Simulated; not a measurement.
# A test for a periodic distortion in a T-TaSe2 monolayer in a cell of 4 units, part 2 of 4

Aim: test whether a periodic distortion survives relaxation in a T-TaSe2 monolayer in a cell of 4 units, and see what it does to the bands. Spin–orbit coupling is left out of the bands unless a step names it.

DFT, PBEsol, plane-wave PAW, default files, scalar-relativistic.

So far, work function, upper face (eV): step 2 (the plain sheet) 4.69.

## (3) Relaxation

System of this step: TaSe2. The cell holds 12 atoms: 8 Se and 4 Ta. Cell: a = 6.874 Å, b = 6.874 Å, c = 18.202 Å, α = 90.0°, β = 90.0°, γ = 120.0°. It derives from TaSe2. How the cell was made: rattled sheet; phase: T; cells: 4; start displacement (Å): 0.12. Regions: L1, 4 atoms (4 Se); L2, 4 atoms (4 Ta); L3, 4 atoms (4 Se). Vacuum lies along c.

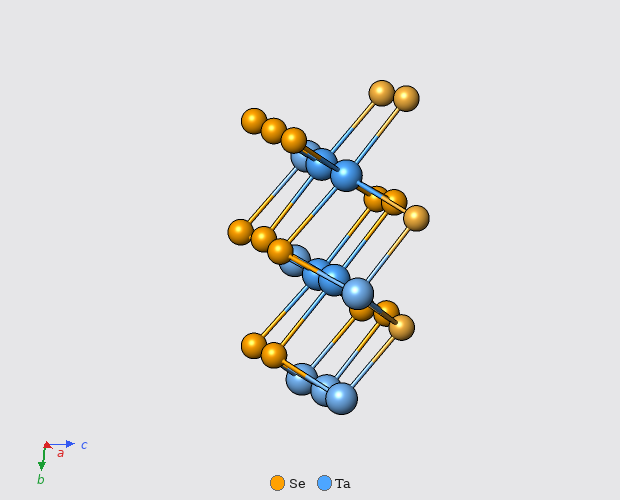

The cell of this step (selenium orange, tantalum blue). Some periodic images of atoms are drawn too.

Random displacements break the small cell's symmetry, so a distortion can grow if it lowers the energy.

The input, input.yaml:

```yaml
crystal:
  lattice:
    - [6.874, 0.0, 0.0]
    - [-3.437, 5.953058626, 0.0]
    - [0.0, 0.0, 18.2016666666]
  atoms:
    - { symbol: Se, position: [0.17274777, 0.34563458, 0.59080182] }
    - { symbol: Se, position: [0.67670834, 0.83307526, 0.58985688] }
    - { symbol: Se, position: [0.65251758, 0.3178041, 0.58753543] }
    - { symbol: Se, position: [0.18355625, 0.85236797, 0.58331348] }
    - { symbol: Ta, position: [0.35662673, 0.67709482, 0.50365101] }
    - { symbol: Ta, position: [0.8363474, 0.17387311, 0.50253012] }
    - { symbol: Ta, position: [0.82690196, 0.66081824, 0.49955861] }
    - { symbol: Ta, position: [0.31474004, 0.16839594, 0.49651208] }
    - { symbol: Se, position: [0.48539587, 0.49830391, 0.41109772] }
    - { symbol: Se, position: [-0.00965982, -0.00698864, 0.41096037] }
    - { symbol: Se, position: [0.50470867, -0.00735582, 0.4099506] }
    - { symbol: Se, position: [-0.0029122, 0.50901099, 0.40591195] }
kpoints:
  mp_grid: { grid: [6, 6, 1] }
scf:
  occupations: { method: fermi_dirac, width: 0.02 }
  n_extra_bands: 11
hamiltonian:
  xc: pbesol
  pseudopotentials: { kind: paw }
output:
  forces: true
  write_potential: true
  volumetric_format: []
relax:
  f_tol: 0.015
  max_steps: 90
```

Started as:

```
$ dft run input.yaml --threads 4 --pin off --max-ram 14336MiB --backend cpu --events-out ev --progress --plain --runs-dir out
```

Numbers of over 12 decimals in the logs are rounded to 6 here.

The program printed:

```text
[...]
Crystal: 12 atoms, lattice volume = 744.836 Å³
Basis set: ecut = 420 eV, 14533 PW (Γ), exchange–correlation on 96×96×250 points (8 copies of the dense FFT grid, shifted against one another)
Bands: 101, of which v1, the nominal top of the filled ones, is band 90 counted from 1 (89 counted from 0)
Symmetry: 1 space group operations
[...]
k-points: 20 of 36 (time reversal used)
[...]
SCF iter   1: F=—  HF=-82628.541779 eV  |F-HF|=—  |Δ(HF+E_count)|=         —  Δρ=2.52e-3  dr2=1.26e-1  ethr=1.77e-3  ⟨swp⟩=8.0  Hψ=7438  notcnv=0  defer=5
[...]
SCF iter   6: F=-82628.519996 eV  HF=-82628.519997 eV  |F-HF|=1.02e-6  |Δ(HF+E_count)|=   1.00e-6  Δρ=1.03e-5  dr2=2.13e-6  ethr=3.13e-9  ⟨swp⟩=12.3  Hψ=20118  notcnv=0
SCF 1 converged in 6 iterations: F = -82628.519996 eV  dr2 = 2.13e-6
[...]
relax step   1: F+E_penalty+E_count = -82628.51999592 eV  Δ(F+E_penalty+E_count) = +0.000e0 eV  max|allowed force component| = 1.378e0 eV/Å  Δτ_max = 0.0000 Å  (6 SCF iters, dr2 threshold 5.63e-6 eV, accepted)
[...]
iter 1 solved again at ethr=1.60e-4 eV; its pass at ethr=3.10e-3 eV (dr2=2.89e-1 eV) is discarded
[...]
SCF iter   5: F=-82629.026015 eV  HF=-82629.026067 eV  |F-HF|=5.28e-5  |Δ(HF+E_count)|=   5.97e-5  Δρ=7.86e-5  dr2=8.98e-5  ethr=5.56e-8  ⟨swp⟩=12.0  Hψ=22013  notcnv=0
SCF 2 converged in 5 iterations: F = -82629.026015 eV  dr2 = 8.98e-5
[...]
relax step   2: F+E_penalty+E_count = -82629.02601467 eV  Δ(F+E_penalty+E_count) = -5.060e-1 eV  max|allowed force component| = 9.137e-1 eV/Å  Δτ_max = 0.1952 Å  (5 SCF iters, dr2 threshold 1.00e-4 eV, accepted)
SCF iter   1: F=—  HF=-82629.130810 eV  |F-HF|=—  |Δ(HF+E_count)|=         —  Δρ=1.67e-3  dr2=2.71e-2  ethr=1.34e-4  ⟨swp⟩=5.0  Hψ=4073  notcnv=0  defer=32
[...]
SCF iter   5: F=-82629.123582 eV  HF=-82629.123582 eV  |F-HF|=3.00e-8  |Δ(HF+E_count)|=   3.62e-7  Δρ=1.67e-5  dr2=3.49e-6  ethr=1.58e-8  ⟨swp⟩=12.3  Hψ=19823  notcnv=0
SCF 3 converged in 5 iterations: F = -82629.123582 eV  dr2 = 3.49e-6
relax step   3: F+E_penalty+E_count = -82629.12358178 eV  Δ(F+E_penalty+E_count) = -9.757e-2 eV  max|allowed force component| = 1.971e-2 eV/Å  Δτ_max = 0.0610 Å  (5 SCF iters, dr2 threshold 5.22e-5 eV, accepted)
[...]
relax step   4: F+E_penalty+E_count = -82629.12358389 eV  Δ(F+E_penalty+E_count) = -2.107e-6 eV  max|allowed force component| = 1.970e-2 eV/Å  Δτ_max = 0.0000 Å  (4 SCF iters, accepted)
SCF iter   1: F=—  HF=-82629.124122 eV  |F-HF|=—  |Δ(HF+E_count)|=         —  Δρ=6.79e-5  dr2=4.79e-5  ethr=2.16e-7  ⟨swp⟩=2.1  Hψ=3434  notcnv=0  defer=32
[...]
SCF iter   4: F=-82629.123691 eV  HF=-82629.123690 eV  |F-HF|=6.59e-8  |Δ(HF+E_count)|=   7.12e-8  Δρ=1.82e-6  dr2=3.93e-8  ethr=5.56e-11  ⟨swp⟩=9.3  Hψ=15588  notcnv=0
SCF 5 converged in 4 iterations: F = -82629.123691 eV  dr2 = 3.93e-8
relax step   5: F+E_penalty+E_count = -82629.12369054 eV  Δ(F+E_penalty+E_count) = -1.067e-4 eV  max|allowed force component| = 4.350e-4 eV/Å  Δτ_max = 0.0020 Å  (4 SCF iters, accepted)
NSCF: frozen V_eff on 20 k-points
the band table was solved once a step of the walk had ended and its energy, with any forces and stress, was formed, with the checks that follow a solve (9869 applications of the Hamiltonian). They found nothing against the state; the energy, forces and stress were not computed again (output.eigenvalues in the input reference)
[...]
SCF converged after 4 iterations
Free energy (F): -82629.123691 eV
[...]
Internal energy: -82629.114955 eV  (E = F + TS)
E sigma→0 (E₀):  -82629.119323 eV
Entropy (-TS):   -0.008735 eV (-0.728 meV/atom)
Fermi energy:    1.112786 eV
[...]
--- Forces (eV/Å), atoms counted from 1 ---
  atom   1  Se     0.00021174     0.00004839     0.00008167
  atom   2  Se    -0.00031911     0.00020985     0.00000167
  atom   3  Se     0.00011555     0.00043559     0.00002658
  atom   4  Se     0.00002224    -0.00018467    -0.00001568
  atom   5  Ta    -0.00009687    -0.00015984     0.00006015
  atom   6  Ta    -0.00011735    -0.00012876    -0.00011661
  atom   7  Ta     0.00013773    -0.00035920     0.00010532
  atom   8  Ta    -0.00004058    -0.00008967     0.00000466
  atom   9  Se     0.00019240    -0.00022882    -0.00012637
  atom  10  Se     0.00001823     0.00034187    -0.00004364
  atom  11  Se     0.00030947     0.00011326    -0.00000909
  atom  12  Se    -0.00043243     0.00000862     0.00002684
  max |Σ_I F_I| component: 6.61e-6 eV/Å
--- Band table (eV; the first three rows and the last of 20) ---
  k-point 0: bands = [... 86 lower, -0.0692, -0.0692, -0.0692, 1.1368, 1.1368, 1.1808, 1.3321, 1.3321, ... 7 higher]
  k-point 1: bands = [... 86 lower, -0.0022, 0.0642, 0.5292, 0.6004, 0.6005, 1.1744, 1.8451, 1.9332, ... 7 higher]
  k-point 2: bands = [... 86 lower, -0.3851, -0.0356, 0.1854, 0.9547, 1.3029, 1.3030, 2.2041, 2.4785, ... 7 higher]
  k-point 19: bands = [... 86 lower, -0.3415, -0.3414, 0.5384, 0.5384, 1.9770, 1.9770, 2.0941, 2.0941, ... 7 higher]
--- Relaxed structure (5 steps of the walk, 5 accepted, 0 SCFs on fresh bases) ---
  F+E_penalty+E_count = -82629.12369054 eV   max|allowed force component| = 4.350e-4 eV/Å
  atoms:
    - { symbol: Se, position: [0.166468, 0.335170, 0.590099] }
    - { symbol: Se, position: [0.666480, 0.835165, 0.590100] }
    - { symbol: Se, position: [0.666465, 0.335159, 0.590098] }
    - { symbol: Se, position: [0.166475, 0.835176, 0.590099] }
    - { symbol: Ta, position: [0.333145, 0.668509, 0.499309] }
    - { symbol: Ta, position: [0.833140, 0.168503, 0.499306] }
    - { symbol: Ta, position: [0.833142, 0.668504, 0.499306] }
    - { symbol: Ta, position: [0.333140, 0.168507, 0.499306] }
    - { symbol: Se, position: [0.499806, 0.501843, 0.408515] }
    - { symbol: Se, position: [-0.000199213, 0.00182752, 0.408514] }
    - { symbol: Se, position: [0.499800, 0.0018365, 0.408514] }
    - { symbol: Se, position: [-0.000183178, 0.501835, 0.408515] }
```

Run time: 5.5 min. Hardware: 4 threads of Arm Neoverse N1, shared host; peak memory 2.3 GiB; 22 min of CPU time.

The steps of the relaxation:

```csv
step,energy less that of the first step (eV),largest force component (eV/Å)
1,0.0000,1.3780
2,-0.5060,0.9137
3,-0.6036,0.0197
4,-0.6036,0.0197
5,-0.6037,0.0004
```

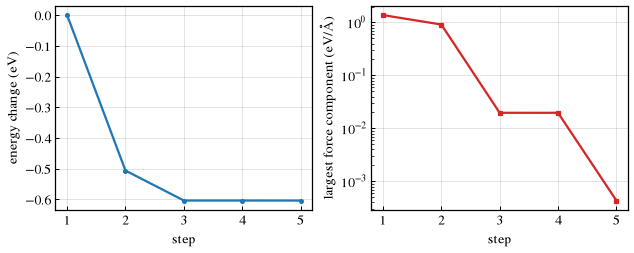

Energy and largest force along the relaxation.

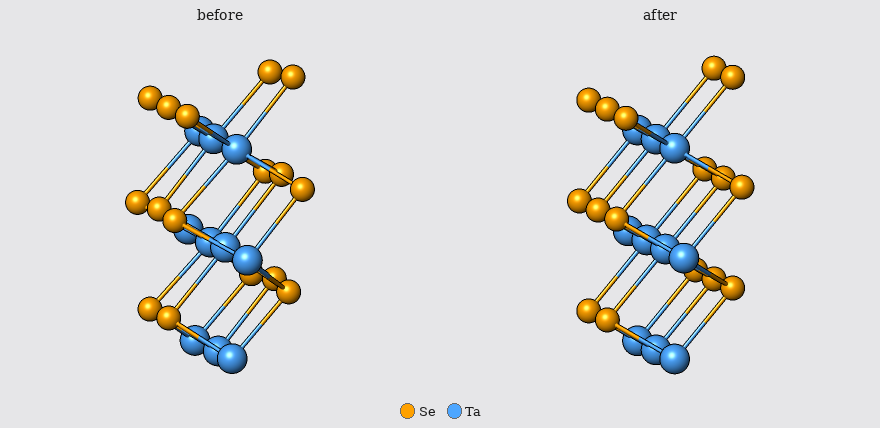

Before and after, at one scale.

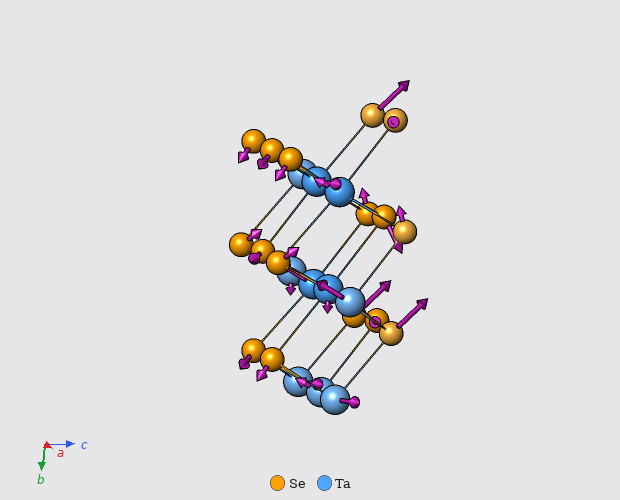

Displacements in the relaxation, exaggerated; the longest in the cell stands for 0.17 Å. Some periodic images of atoms are drawn too.

The atoms that moved most (Å):

```csv
atom,dx,dy,dz,length
Se4,-0.058,-0.102,0.124,0.171
Ta5,-0.132,-0.051,-0.079,0.162
Ta8,0.126,0.001,0.051,0.136
Se3,0.036,0.103,0.047,0.119
Se9,0.087,0.021,-0.047,0.101
Se11,-0.065,0.055,-0.026,0.089
Se2,-0.077,0.012,0.004,0.079
Se12,0.043,-0.043,0.047,0.077
```

This step gave:

```
free energy               : -82629.1237 eV
energy at zero smearing   : -82629.1193 eV
smearing term TS          : 0.008735 eV
Fermi energy              : 1.113 eV
symmetry operations       : 1
work function, upper face : 4.672 eV
work function, lower face : 4.672 eV
```

The relaxation ends 50 meV an atom lower, with a largest force component of 4.4e-4 eV/Å.

(Part 2 of 4 ends here.)

[Logs are printed without paths, hosts, clocks, repeated set-up lines and the standing remarks that a program may print on its own settings, such as how far it seeks lower states.]

[Hosts, paths, dates, database ids (printed as entryN), source tags and the programs' standing remarks are cut or masked in the printed files.]

[Maps of the electrostatic potential energy from the program leave out the sawtooth potential of an applied field or a dipole correction, so their vacuum need not be flat; work functions include it.]
